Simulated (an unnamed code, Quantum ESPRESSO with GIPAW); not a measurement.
# KZnF3: NMR parameters from first principles

Wanted: NMR shieldings for each site of KZnF3.

Main program and level: Quantum ESPRESSO with GIPAW 8.0dev (patched build); DFT, PBE, plane-wave PAW (pslibrary 1.0.0 recipes), scalar-relativistic, GIPAW; a patched development version of the program.

### Step 1. The starting structure

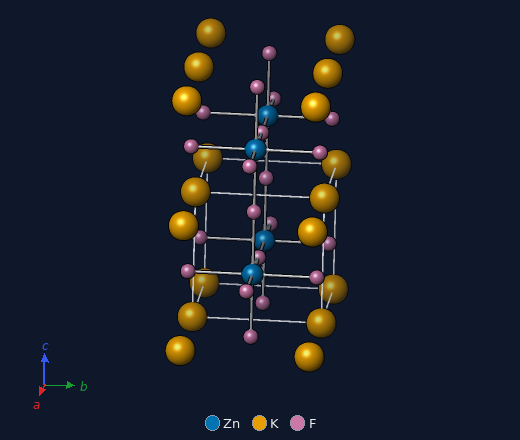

The cell as given, slightly off an axis (zinc blue, potassium orange, fluorine pink). 2×1×2 cells are drawn. Some periodic images of atoms are drawn too.

The cell is an entry of the Crystallography Open Database; it need not be the form that is stable at ambient conditions.

### Step 2. Self-consistent run

First the ground state. The response equations take the occupied wavefunctions as exact, so conv_thr is set much tighter than for an energy. No empty states are asked for: the response is solved without them. The mesh has a spacing of 0.32 Å⁻¹ at most. The PAW files were made with ld1.x from the pslibrary 1.0.0 recipes, with GIPAW reconstruction switched on (the recipe of F slightly mended, as the packaged one fails to give a sound file).

File scf.in:

```
&control
  calculation = 'scf'
  prefix = 'x'
  outdir = './tmp/'
  pseudo_dir = './'
/
&system
  ibrav = 0
  nat = 5
  ntyp = 3
  ecutwfc = 55
  ecutrho = 330
  nbnd = 21
/
&electrons
  conv_thr = 1.0d-10
  mixing_beta = 0.7
  electron_maxstep = 100
/
ATOMIC_SPECIES
  Zn 65.380 Zn.pbe-dn-kjpaw_psl.1.0.0-gipaw.UPF
  K 39.098 K.pbe-spn-kjpaw_psl.1.0.0-gipaw.UPF
  F 18.998 F.pbe-n-kjpaw_psl.1.0.0-gipaw.UPF
CELL_PARAMETERS angstrom
  4.05000000 0.00000000 0.00000000
  0.00000000 4.05000000 0.00000000
  0.00000000 0.00000000 4.05000000
ATOMIC_POSITIONS crystal
  Zn 0.50000000 0.50000000 0.50000000
  K 0.00000000 0.00000000 0.00000000
  F 0.50000000 0.00000000 0.50000000
  F 0.00000000 0.50000000 0.50000000
  F 0.50000000 0.50000000 0.00000000
K_POINTS automatic
  5 5 5 0 0 0
```

Started as:

```bash
$ mpirun -np 4 pw.x -nk 4 -in scf.in > scf.out
```

Log:

```text
using ibrav=0 with symmetry is DISCOURAGED, use correct ibrav instead

     bravais-lattice index     =            0
     lattice parameter (alat)  =       7.6534  a.u.
     unit-cell volume          =     448.2927 (a.u.)^3
     number of atoms/cell      =            5
     number of atomic types    =            3
     number of electrons       =        42.00
     number of Kohn-Sham states=           21
     kinetic-energy cutoff     =      55.0000  Ry
     charge density cutoff     =     330.0000  Ry
     scf convergence threshold =      1.0E-10
     mixing beta               =       0.7000
     number of iterations used =            8  plain     mixing
     Exchange-correlation= SLA-PW-PBX-PBC
                           (   1   4   3   4   0   0   0)
[...]
Zn               12.00    65.38000     Zn( 1.00)
     K                 9.00    39.09800     K ( 1.00)
     F                 7.00    18.99800     F ( 1.00)

     48 Sym. Ops., with inversion, found
[...]
number of k points=    10
[...]
Dense  grid:    45385 G-vectors     FFT dimensions: (  45,  45,  45)

     Smooth grid:    24837 G-vectors     FFT dimensions: (  40,  40,  40)

     Check: negative core charge=   -0.000002

     Initial potential from superposition of free atoms

     starting charge      41.9775, renormalised to      42.0000
     Starting wfcs are   29 randomized atomic wfcs

     Self-consistent Calculation

     iteration #  1     ecut=    55.00 Ry     beta= 0.70
     Davidson diagonalization with overlap
     ethr =  1.00E-02,  avg # of iterations =  1.6

     total energy              =    -535.05743766 Ry
     estimated scf accuracy    <       0.47922410 Ry

     iteration #  2     ecut=    55.00 Ry     beta= 0.70
     Davidson diagonalization with overlap
     ethr =  1.14E-03,  avg # of iterations =  3.2

     total energy              =    -535.20016291 Ry
     estimated scf accuracy    <       0.42621282 Ry

     iteration #  3     ecut=    55.00 Ry     beta= 0.70
     Davidson diagonalization with overlap
     ethr =  1.01E-03,  avg # of iterations =  2.0

     total energy              =    -535.27935011 Ry
     estimated scf accuracy    <       0.00354923 Ry

[...]
total energy              =    -535.28209069 Ry
[...]
iteration # 11     ecut=    55.00 Ry     beta= 0.70
     Davidson diagonalization with overlap
     ethr =  9.56E-13,  avg # of iterations =  5.5

     total energy              =    -535.28209069 Ry
     estimated scf accuracy    <          1.1E-09 Ry

     iteration # 12     ecut=    55.00 Ry     beta= 0.70
     Davidson diagonalization with overlap
     ethr =  9.56E-13,  avg # of iterations =  3.6

     End of self-consistent calculation
     [one-electron energies left out]

!    total energy              =    -535.28209069 Ry
     total all-electron energy =     -5396.156035 Ry
     estimated scf accuracy    <          2.2E-13 Ry

     The total energy is the sum of the following terms:
     one-electron contribution =    -160.84867999 Ry
     hartree contribution      =     115.52473383 Ry
     xc contribution           =     -87.62204153 Ry
     ewald contribution        =    -218.00757669 Ry
     one-center paw contrib.   =    -184.32852632 Ry

     convergence has been achieved in  12 iterations
[...]
JOB DONE.
```

Elapsed: 10 s, on 4 MPI ranks of Arm Neoverse V2, shared host; peak memory 0.64 GiB.

It converged in 12 cycles to an estimated accuracy of 2e-13 Ry, on 10 irreducible k-points.

### Step 3. Magnetic response

A uniform field breaks periodicity, so gipaw.x applies it as a wave of small q and takes the limit. It solves for the first-order states, builds the induced current and gets the field at each nucleus by Biot–Savart; the PAW spheres add what the smooth waves miss near the nuclei. pawproj makes the reconstruction use the PAW data sets' own projectors.

File nmr.in:

```
&inputgipaw
  job = 'nmr'
  prefix = 'x'
  tmp_dir = './tmp/'
  restart_mode = 'from_scratch'
  verbosity = 'low'
  q_gipaw = 0.01
  spline_ps = .true.
  conv_threshold = 1.0d-14
  use_nmr_macroscopic_shape = .false.
  pawproj(1) = .true.
  pawproj(2) = .true.
  pawproj(3) = .true.
/
```

Started as:

```bash
$ mpirun -np 4 gipaw.x -in nmr.in > nmr.out
```

Log:

```text
[banner, memory and clock lines left out]
[a note of our patched build left out]

     Parallelizing q-star over 1 images

     IMPORTANT: XC functional enforced from input :
     Exchange-correlation= PBE
                           (   1   4   3   4   0   0   0)
     Any further DFT definition will be discarded
     Please, verify this is what you really want

     Check: negative core charge=   -0.000002
[...]
projs nearly linearly dependent: l=0  n1,n2= 1, 2  s=  0.99585241
[...]
alpha_pv=     53.7542 eV

     spline_ps is .false., expect some extrapolation errors

     q-space interpolation up to    66.00 Rydberg

     GIPAW job: nmr
     NMR macroscopic correction: no
[...]
Computing the magnetic susceptibility     isolve=0    ethr=  0.1000E-13
     Starting from scratch
     k-point #    1 of    10      pool #  1    cpu time:       0.9
[...]
End of magnetic susceptibility calculation

     f-sum rule (1st term):
           -32.3686          0.0000          0.0000
             0.0000        -32.3686          0.0000
             0.0000          0.0000        -32.3686

     f-sum rule (2nd term):
            -1.2056          0.0000          0.0000
             0.0000         -1.2056          0.0000
             0.0000          0.0000         -1.2056

     f-sum rule (should be   -33.5656):
           -33.5742          0.0000          0.0000
             0.0000        -33.5742          0.0000
             0.0000          0.0000        -33.5742

[... susceptibilities left out ...]
     Contributions to the NMR chemical shifts: -------------------------------

     Macroscopic shape contribution in ppm:                    0.00
             0.0000          0.0000          0.0000
             0.0000          0.0000          0.0000
             0.0000          0.0000          0.0000

     Core contribution in ppm:

     Atom  1  Zn  pos: (  0.500000  0.500000  0.500000)  core sigma:        2275.73
     Atom  2  K   pos: (  0.000000  0.000000  0.000000)  core sigma:        1193.41
     Atom  3  F   pos: (  0.500000  0.000000  0.500000)  core sigma:         306.42
     Atom  4  F   pos: (  0.000000  0.500000  0.500000)  core sigma:         306.42
     Atom  5  F   pos: (  0.500000  0.500000  0.000000)  core sigma:         306.42

     Bare contribution in ppm:

     Atom  1  Zn  pos: (  0.500000  0.500000  0.500000)  bare sigma:          38.19
[...]
Atom  2  K   pos: (  0.000000  0.000000  0.000000)  bare sigma:         119.93
[...]
Atom  3  F   pos: (  0.500000  0.000000  0.500000)  bare sigma:          95.57
[...]
Atom  4  F   pos: (  0.000000  0.500000  0.500000)  bare sigma:          95.57
[...]
Atom  5  F   pos: (  0.500000  0.500000  0.000000)  bare sigma:          95.57
[...]
Diamagnetic contribution in ppm:

     Atom  1  Zn  pos: (  0.500000  0.500000  0.500000)  dia sigma:         216.07
[...]
Atom  2  K   pos: (  0.000000  0.000000  0.000000)  dia sigma:          -4.06
[...]
Atom  3  F   pos: (  0.500000  0.000000  0.500000)  dia sigma:          43.00
[...]
Atom  4  F   pos: (  0.000000  0.500000  0.500000)  dia sigma:          43.00
[...]
Atom  5  F   pos: (  0.500000  0.500000  0.000000)  dia sigma:          43.00
[...]
Paramagnetic contribution in ppm:

     Atom  1  Zn  pos: (  0.500000  0.500000  0.500000)  para sigma:         957.62
[...]
Atom  2  K   pos: (  0.000000  0.000000  0.000000)  para sigma:        -215.26
[...]
Atom  3  F   pos: (  0.500000  0.000000  0.500000)  para sigma:         207.87
[...]
Atom  4  F   pos: (  0.000000  0.500000  0.500000)  para sigma:         207.87
[...]
Atom  5  F   pos: (  0.500000  0.500000  0.000000)  para sigma:         207.87
[...]
Paramagnetic US occ-occ contribution in ppm:

     Atom  1  Zn  pos: (  0.500000  0.500000  0.500000)  para_oo sigma:          -9.06
[...]
Atom  2  K   pos: (  0.000000  0.000000  0.000000)  para_oo sigma:          -0.90
[...]
Atom  3  F   pos: (  0.500000  0.000000  0.500000)  para_oo sigma:          -1.24
[...]
Atom  4  F   pos: (  0.000000  0.500000  0.500000)  para_oo sigma:          -1.24
[...]
Atom  5  F   pos: (  0.500000  0.500000  0.000000)  para_oo sigma:          -1.24
[...]
Paramagnetic US L_R Q_R contribution in ppm:

     Atom  1  Zn  pos: (  0.500000  0.500000  0.500000)  para_lq sigma:       -1675.11
[...]
Atom  2  K   pos: (  0.000000  0.000000  0.000000)  para_lq sigma:         104.00
[...]
Atom  3  F   pos: (  0.500000  0.000000  0.500000)  para_lq sigma:        -320.60
[...]
Atom  4  F   pos: (  0.000000  0.500000  0.500000)  para_lq sigma:        -320.60
[...]
Atom  5  F   pos: (  0.500000  0.500000  0.000000)  para_lq sigma:        -320.60
[...]
Total NMR chemical shifts in ppm: ---------------------------------------
     (adopting the Simpson convention for anisotropy and asymmetry)-----------

     Atom  1  Zn  pos: (  0.500000  0.500000  0.500000)  Total sigma:        1803.43
          1803.4324         -0.0000          0.0000
             0.0000       1803.4324          0.0000
            -0.0000         -0.0000       1803.4324

     Zn      1    anisotropy:      0.00    eta:    0.0000
[...]
Atom  2  K   pos: (  0.000000  0.000000  0.000000)  Total sigma:        1197.11
          1197.1138         -0.0000         -0.0000
            -0.0000       1197.1138         -0.0000
            -0.0000         -0.0000       1197.1138

     K       2    anisotropy:      0.00    eta:    0.0000
[...]
Atom  3  F   pos: (  0.500000  0.000000  0.500000)  Total sigma:         331.02
           320.1184         -0.0000         -0.0000
             0.0000        352.8094         -0.0000
             0.0000         -0.0000        320.1184

     F       3    anisotropy:     32.69    eta:    0.0000
[...]
Atom  4  F   pos: (  0.000000  0.500000  0.500000)  Total sigma:         331.02
[... its tensor is left out ...]
     Atom  5  F   pos: (  0.500000  0.500000  0.000000)  Total sigma:         331.02
[... its tensor is left out ...]
```

Run time: 72 s. Hardware: 4 MPI ranks; peak memory 0.37 GiB; 4.8 min of CPU time.

The f-sum rule is met to 0.0086 of 33.6 (0.03 %). Converged shieldings require that this miss be small, but a small miss does not prove them.

From the symmetric part of each tensor, with principal values σ11 ≤ σ22 ≤ σ33: σ_iso is their mean, the span is σ33 − σ11 and the skew 3(σ_iso − σ22)/span. (gipaw.x prints an anisotropy in another convention.)

```tsv
site	atom no.	atoms in cell	σ_iso (ppm)	span (ppm)	skew
Zn	1	1	1803	0	-
K	2	1	1197.1	0.0	-
F	3	3	331.0	32.7	1.00
```

The macroscopic shape term is switched off. For a spherical sample the valence susceptibility of this run would add about 9 ppm to every site, a rough estimate, since the susceptibility converges slowly and lacks part of the PAW terms. Differences within the crystal don't depend on it, but shieldings of different compounds can't be compared to better than a few ppm without it.

Zn and K sit on cubic site symmetry, where the tensor must be isotropic. An axis of order three or more runs through F, so two principal values coincide and the skew is ±1. In this run the largest span is that of F (site symmetry 4/mmm), with principal values 320.1, 320.1 and 352.8 ppm.

### Step 4. NMR parameters by site

A shielding is counted from the bare nucleus and a shift from a reference compound, with the opposite sign. A fitted line does better than one reference, as its slope takes up part of the functional's error.

Shifts follow from reference lines fitted to measured solids with this functional and these files. 19F: δ = (115.5 − σ) / 1.179, zero at CFCl3, fitted to 7 measured values, from BaF2, CdF2, KF, LiF, MgF2, NaF and ZnF2, with a scatter of 6.5 ppm r.m.s. (CaF2 fall off this line, as semilocal functionals put their cations' empty d or f shells too low, and are left out), on σ without the shape term. Kinds of site that fitted badly were split off after the misses were seen, so the scatter is that of the points kept.

Covalently bonded atoms count as neighbours within 1.18 times the sum of their radii. Otherwise a cation's neighbours lie within 1.2 times its shortest bond (1.3 for large cations, each anion's radius taken off where they differ), and an anion's are the cations that count it.

```tsv
site	atom no.	atoms in cell	surroundings	bonds (Å)	δ_iso (ppm)
Zn	1	1	ZnF6	2.025	-
K	2	1	KF12	2.864	-
F	3	3	bound to Zn2K4	2.02 to 2.86	-182.8
```

Simulated spectrum, 19F MAS at 100 kHz, 16.4 T (657.3 MHz), lines broadened by 2 ppm; rigid lattice, with dipolar and J couplings left out: a single narrow line at -182.8 ppm.

### Step 5. Other settings and structures

Each row names what was changed: the other centring of the mesh tests the sampling; another cell volume at fixed fractional coordinates shows the pull of bond length; another mesh tests the sampling of the zone.

Changes of σ_iso (ppm) against the run above (PBE, cutoffs 55 and 330 Ry, mesh 5×5×5, 5.4 min). Times are CPU times of pw.x and gipaw.x together, on 4 MPI ranks of Arm Neoverse V2, shared host; on a shared host they are rough.

```tsv
run	CPU time	f-sum miss	Zn	K	F
mesh shifted	5.4 min	0.0086	+0.1	+0.1	+0.1
volume × 0.960	4.9 min	0.0087	-37.5	-8.9	-1.9
mesh 6×6×6	10 min	0.0086	+0.1	+0.0	+0.1
```

The largest move is -37.5 ppm, on Zn, from volume × 0.960.

### Step 6. Results

```
19F shift                         : -182.8 ppm
39K shielding without shape term  : 1197.1 ppm
67Zn shielding without shape term : 1803 ppm
```

19F has one site (bound to Zn2K4), with isotropic shift -182.8 ppm. Going to mesh 6×6×6 changes no isotropic shielding by more than 0.065 ppm, so the main run is converged in that respect. A higher cutoff was not carried through on these files. This build of gipaw.x prints that it is not audited and that its numbers are no references by themselves. It also reports spline_ps as false although the input sets it; why was not traced.

[Banner, clock, file and message-heading lines were taken out of the pw.x and gipaw.x logs.]

[Logs are printed without paths, hosts, clocks, repeated set-up lines and the standing remarks that a program may print on its own settings, such as how far it seeks lower states.]

[Hosts, paths, dates, database ids (printed as entryN), source tags and the programs' standing remarks are cut or masked in the printed files.]

[Where no reference line passes its bar on scatter, no shift is given, so a measured shift of this compound may stand uncompared.]
